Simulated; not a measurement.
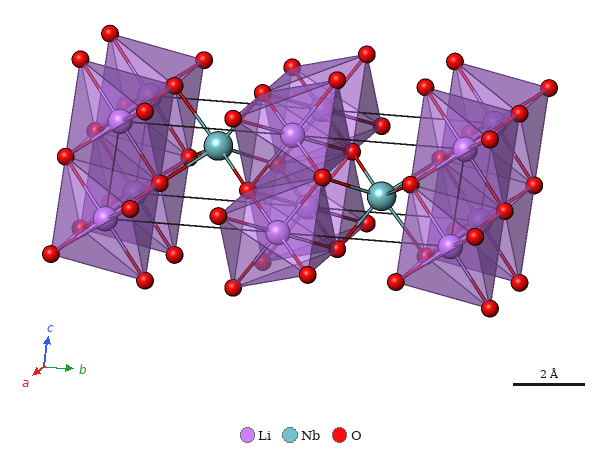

Figure 1. The input geometry (polyhedral view of the cell of the calculation, set on other vectors, seen slightly off an axis; polyhedra are completed across the faces of the cell). An atom can appear more than once, as a periodic image.

# LiNbO$_{2}$: single-point calculation

LiNbO$_{2}$ (P2₁/m, 8 atoms in the cell), computed with DFT LDA, scalar-relativistic, plane waves, PAW, no spin polarisation.

The structure derives from an entry of the Crystallography Open Database. It belongs to a series of runs on one base structure; here: mode 4 (73.6 1/cm) frozen in, largest displacement +0.263 A. Figures and captions count atoms from 1; the log counts them from 0 in places.

The input
```yaml
crystal:
  lattice:
    - [2.8704455714, 0.0, 0.0]
    - [-1.4352227857, 2.485878785, 0.0]
    - [0.0, 0.0, 10.2260098262]
  atoms:
    - { symbol: Li, position: [0.0, 0.0, 0.0] }
    - { symbol: Li, position: [0.0, 0.0, 0.5] }
    - { symbol: Nb, position: [0.4247825504, 0.6666666667, 0.75] }
    - { symbol: Nb, position: [0.5752174496, 0.3333333333, 0.25] }
    - { symbol: O, position: [0.248558113, 0.6666666667, 0.1222436714] }
    - { symbol: O, position: [0.751441887, 0.3333333333, 0.6222436714] }
    - { symbol: O, position: [0.248558113, 0.6666666667, 0.3777563286] }
    - { symbol: O, position: [0.751441887, 0.3333333333, 0.8777563286] }
basis:
  ecutwfc: 420
kpoints:
  mp_grid: { grid: [12, 12, 4] }
hamiltonian:
  xc: lda
scf:
  occupations: { method: gaussian, width: 0.05 }
output:
  forces: true
  stress: true
  eigenvalues: true
  write_density: true
  write_potential: true
  elf: true
  volumetric_format: npy
```

Run as:
```bash
dft run input.yaml --threads 2 --pin off --max-ram 5120MiB --backend cpu --events-out ev --progress --plain --runs-dir out
```

The program's output
```
Engine: dft, x86_64-unknown-linux-gnu
Pseudopotentials: kind: paw
Pseudopotential: Li, paw, valence charge 3, recommended cutoff 420 eV (normal), Li.paw
Pseudopotential: Nb, paw, valence charge 13, recommended cutoff 420 eV (normal), Nb.paw
Pseudopotential: O, paw, valence charge 6, recommended cutoff 420 eV (normal), O.paw
Functional definition: SPW92
  exchange = slater_x
  correlation = pw_c
Crystal: 8 atoms, lattice volume = 72.969 Å³
Basis set: ecut = 420 eV, 1427 PW (Γ)
Bands: 36, of which v1, the nominal top of the filled ones, is band 28 counted from 1 (27 counted from 0)
Symmetry: 4 space group operations
Space group: P21/m (ITA 11), of the structure as read, at distance tolerance 4.2e-5 Å
k-points: 222 of 576
Non-local potential: Li, projectors of the file, l = 0: 3, l = 1: 2, l = 2: 1
Non-local potential: Nb, projectors of the file, l = 0: 3, l = 1: 2, l = 2: 2, l = 3: 1
Non-local potential: O, projectors of the file, l = 0: 2, l = 1: 2, l = 2: 1
PAW form: soft (Blöchl's): semilocal exchange-correlation on the pseudo side does not see the compensation charge
PAW frozen core: Nb, regenerated for the run's functional, and the local potential with it (the file was generated under x = pbe(κ = 0.804, μ = 0.2195149727645171), c = pbe(β = 0.06672455060314922))
PAW frozen core: O, regenerated for the run's functional, and the local potential with it (the file was generated under x = pbe(κ = 0.804, μ = 0.2195149727645171), c = pbe(β = 0.06672455060314922))
PAW one-centre angular grid: Li, 110 points (default); XC on 64 Gauss nodes
PAW one-centre angular grid: Nb, 590 points (default); XC on 64 Gauss nodes
PAW one-centre angular grid: O, 110 points (default); XC on 64 Gauss nodes
Initial density: superposition of atomic densities (neutral atoms: chi_scale 0, normalization atom), corrected by the library's trained network
Initial wavefunctions: pseudopotential atomic-orbital guess
Functional: x = slater, c = lda
SCF iter   1: F=—  HF=-11519.761532 eV  |F-HF|=—  |Δ(HF+E_count)|=         —  Δρ=2.20e-2  dr2=2.87e-1  ethr=1.77e-3  ⟨swp⟩=6.7  Hψ=35981  notcnv=0
preconditioner: auto → Resta (q_TF=auto, 2.611 Å⁻¹)  ε∞=6.0  [insulator: Δε(μ)=1.642 eV  Ē_g=11.630 eV  σ=0.050 eV  W_gap=1.00  n_scr=26 (ndim 8)  ℏωp=26.1 eV  f_vac=0.000  D(μ)=0.00/eV (n_scr^D=0)  ε∞_Penn≈6.0]
SCF iter   2: F=—  HF=-11519.696899 eV  |F-HF|=—  |Δ(HF+E_count)|=   6.46e-2  Δρ=8.33e-3  dr2=4.42e-2  ethr=5.13e-4  ⟨swp⟩=2.0  Hψ=10838  notcnv=0  defer=653
SCF iter   3: F=—  HF=-11519.685939 eV  |F-HF|=—  |Δ(HF+E_count)|=   1.10e-2  Δρ=1.70e-3  dr2=1.66e-3  ethr=7.90e-5  ⟨swp⟩=2.0  Hψ=10977  notcnv=0  defer=681
SCF iter   4: F=—  HF=-11519.685619 eV  |F-HF|=—  |Δ(HF+E_count)|=   3.20e-4  Δρ=2.48e-4  dr2=2.93e-5  ethr=2.96e-6  ⟨swp⟩=2.2  Hψ=10060  notcnv=0  defer=681
SCF iter   5: F=—  HF=-11519.685617 eV  |F-HF|=—  |Δ(HF+E_count)|=   1.93e-6  Δρ=3.75e-5  dr2=6.16e-7  ethr=5.22e-8  ⟨swp⟩=2.4  Hψ=11244  notcnv=0  defer=681
SCF iter   6: F=-11519.685617 eV  HF=-11519.685617 eV  |F-HF|=1.06e-9  |Δ(HF+E_count)|=   1.06e-7  Δρ=6.40e-6  dr2=2.40e-8  ethr=1.79e-10  ⟨swp⟩=12.6  Hψ=52431  notcnv=0
SCF 1 converged in 6 iterations: F = -11519.685617 eV  dr2 = 2.40e-8
  greatest PAW one-centre occupation: 1.000 electrons in one spin orbital (limit 2), on the Li atom at site 1 (counted from 0), in its partial waves of l = 0
```

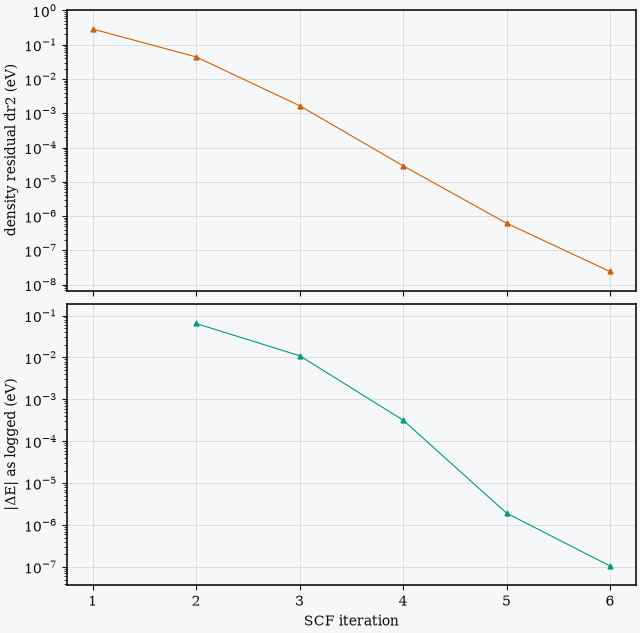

Figure 2. Convergence of the self-consistent field: density residual dr2 and size of the energy change against the SCF iteration. The residual falls at every step.

```
SCF converged after 6 iterations
Free energy (F): -11519.685617 eV
Harris-Foulkes:  -11519.685617 eV  (|F-HF|=1.06e-9)
Internal energy: -11519.685617 eV  (E = F + TS)
E sigma→0 (E₀):  -11519.685617 eV
Fermi energy:    14.811554 eV
--- Per-component energies (eV) ---
  E_band       = -301.071473
  E_kinetic    = 1546.775613
  E_local      = -3143.940820  (includes V_loc(G=0)·N_el)
  E_nonlocal   = 378.927990
  E_hartree    = 1071.696052
  E_xc         = -666.994173
  E_vxc        = -834.942979  (∫ρ·V_xc dr)
  E_paw        = -6555.534567  (= ΣΔE_a)
  E_vpaw       = -391.297061  (= ΣTr[D̂ρ^β])
  E_aug_tail   = 0.010174  (compensation charges beyond the density's cutoff)
  E_ewald      = -4151.864960
  E_core_change = 1.239075  (= ΣΔE_core)
  E_smearing   = -0.000000  (= −TS)
  E_closure    = -0.000000  (closes the sum)
  Σ components = -11519.685617   (vs F -11519.685617, Δ=0.00e0)
--- Forces (eV/Å), atoms counted from 1 ---
  atom   1  Li     0.00000000     0.00000000     0.00000000
  atom   2  Li     0.00000000     0.00000000     0.00000000
  atom   3  Nb    -0.47195344    -0.02230950     0.00000000
  atom   4  Nb     0.47195344     0.02230950     0.00000000
  atom   5  O      0.08485611    -0.03710297     0.18531692
  atom   6  O     -0.08485611     0.03710297     0.18531692
  atom   7  O      0.08485611    -0.03710297    -0.18531692
  atom   8  O     -0.08485611     0.03710297    -0.18531692
  max |Σ_I F_I| component: 4.16e-17 eV/Å
--- Stress (GPa, compression-positive) ---
        1.045266       1.160297       0.000000
        1.160297       0.511768      -0.000000
        0.000000      -0.000000       2.369055
  P = ⅓ Tr σ = 1.3087 GPa (13.087 kbar)
--- Band table (eV; the first three rows and the last of 222) ---
  k-point 0: bands = ["-41.6650", "-41.6649", "-30.6835", "-30.6828", "-18.1887", "-18.1885", "-17.1179", "-17.1179", "-17.1165", "-17.1165", "-6.4880", "-6.2780", "-5.1253", "-4.8443", "5.6330", "6.6729", "8.4951", "8.5664", "8.6132", "8.6356", "8.7179", "9.2216", "9.2805", "9.4468", "9.6013", "10.2417", "13.5227", "14.0124", "15.6113", "15.6294", "15.6993", "15.8605", "16.9184", "16.9668", "17.0660", "17.0975"]
  k-point 1: bands = ["-41.6650", "-41.6649", "-30.6834", "-30.6829", "-18.1887", "-18.1885", "-17.1179", "-17.1179", "-17.1165", "-17.1165", "-6.4616", "-6.3144", "-5.0786", "-4.8812", "5.7417", "6.4432", "8.5706", "8.6166", "8.6337", "8.6983", "8.8147", "9.2309", "9.2744", "9.4712", "9.5802", "10.0048", "13.6236", "13.9631", "15.6136", "15.6264", "15.7226", "15.8365", "16.9205", "16.9519", "17.0804", "17.1057"]
  k-point 2: bands = ["-41.6650", "-41.6650", "-30.6832", "-30.6832", "-18.1886", "-18.1886", "-17.1179", "-17.1179", "-17.1165", "-17.1165", "-6.3929", "-6.3929", "-4.9753", "-4.9753", "6.0428", "6.0428", "8.5949", "8.5949", "8.6629", "8.6629", "9.2484", "9.2484", "9.4414", "9.4414", "9.5281", "9.5281", "13.8177", "13.8177", "15.6197", "15.6197", "15.7793", "15.7793", "16.9303", "16.9303", "17.1059", "17.1059"]
  k-point 221: bands = ["-41.4360", "-41.4360", "-30.6446", "-30.6446", "-18.7091", "-18.7091", "-17.7283", "-17.7283", "-17.4486", "-17.4486", "-5.5573", "-5.5573", "-5.0658", "-5.0658", "6.0615", "6.0615", "6.6573", "6.6573", "7.5125", "7.5125", "8.0729", "8.0729", "9.2770", "9.2770", "9.6665", "9.6665", "12.7376", "12.7376", "17.1546", "17.1546", "17.6888", "17.6888", "18.3786", "18.3786", "18.7205", "18.7205"]
```

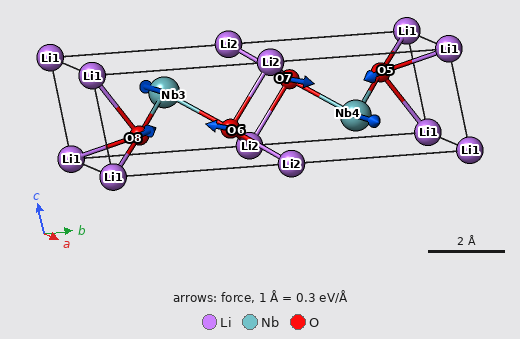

Figure 3. Forces on the atoms as blue arrows (ball-and-stick view of the cell of the calculation, set on other vectors, seen slightly off an axis; atoms are numbered from 1 in the order of the input). The largest act on Nb3, Nb4 (0.47 eV/Å); all 4 O atoms (0.21 eV/Å). The geometry is not a stationary point of this energy.

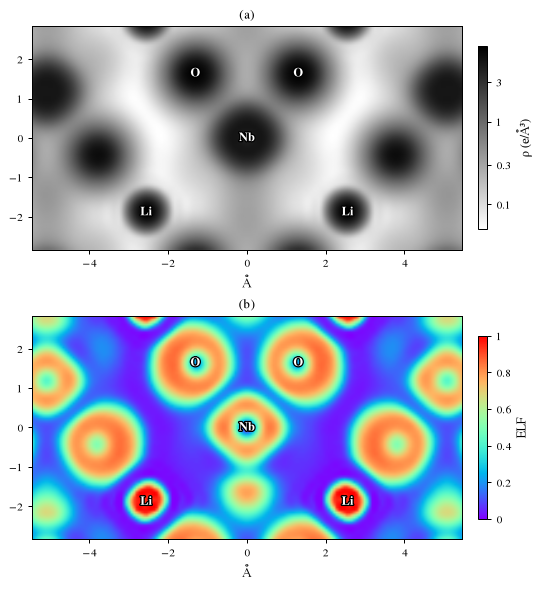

Figure 4. (a) valence charge density (pseudo); (b) electron localisation function on the (101) plane of the conventional cell. Atoms in the plane: Li, Nb and O. Nb–O (2.10 Å): the density is about 0.68 e/Å³ at the midpoint; the ELF peaks at about 0.80 in the valence shell of O, 0.6 Å from its nucleus, and drops to about 0.20 between the two atoms. Away from the nuclei the density in this plane falls to 0.05 e/Å³ at its lowest. The strong features right at Li and Nb lie inside the PAW spheres (semicore, d or f shells) and say nothing about bonding. The fields are those of the smooth PAW valence density.

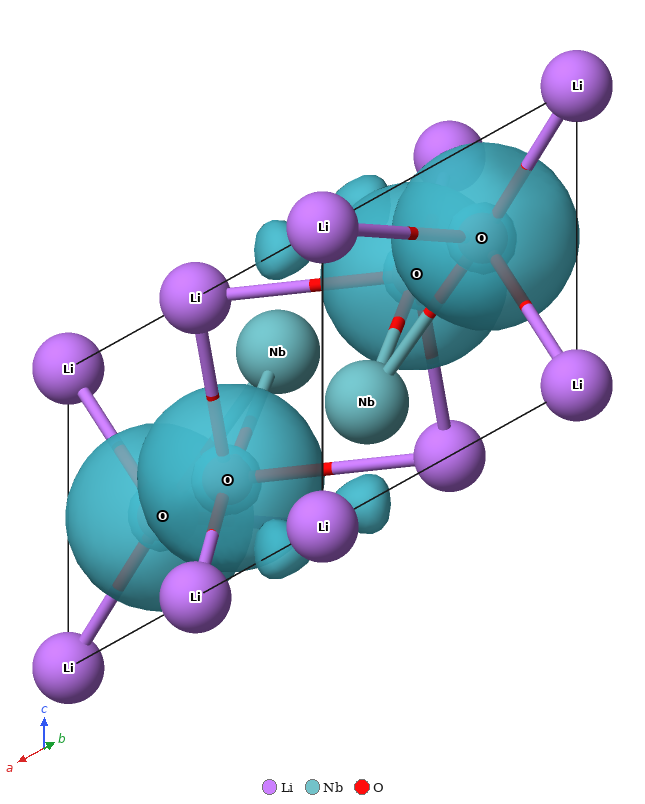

Figure 5. Isosurface of the electron localisation function at 0.65 (cyan), seen along [110]. Only the valence region is drawn (cores and ρ < 0.01 e/Å³ removed). Sticks mark near contacts. The outline is the cell set on symmetry axes. Profiles from the grid: Li–O (1.92 Å): the ELF is about 0.55 at the midpoint. Nb–O (2.10 Å): the ELF peaks at about 0.80 in the valence shell of O, 0.6 Å from its nucleus, and drops to about 0.20 between the two atoms.

Key numbers

```json
{"quantity": "outcome", "value": "converged"}
{"quantity": "space group (tolerance 0.01 Å)", "value": "P2₁/m (11)"}
{"quantity": "electrons treated", "value": "56"}
{"quantity": "free energy", "value": "−11519.6856 eV"}
{"quantity": "Fermi energy", "value": "14.812 eV"}
{"quantity": "gap on the k-point mesh", "value": "1.60 eV"}
{"quantity": "pressure", "value": "1.31 GPa"}
{"quantity": "largest force (length of the vector)", "value": "0.472 eV/Å"}
{"quantity": "hardware", "value": "2 threads of Oxide Virtual Turin-like (Zen 5), 32 GiB of memory available, shared host"}
{"quantity": "wall time", "value": "13 s (CPU time 25 s)"}
{"quantity": "peak memory", "value": "0.71 GiB"}
```
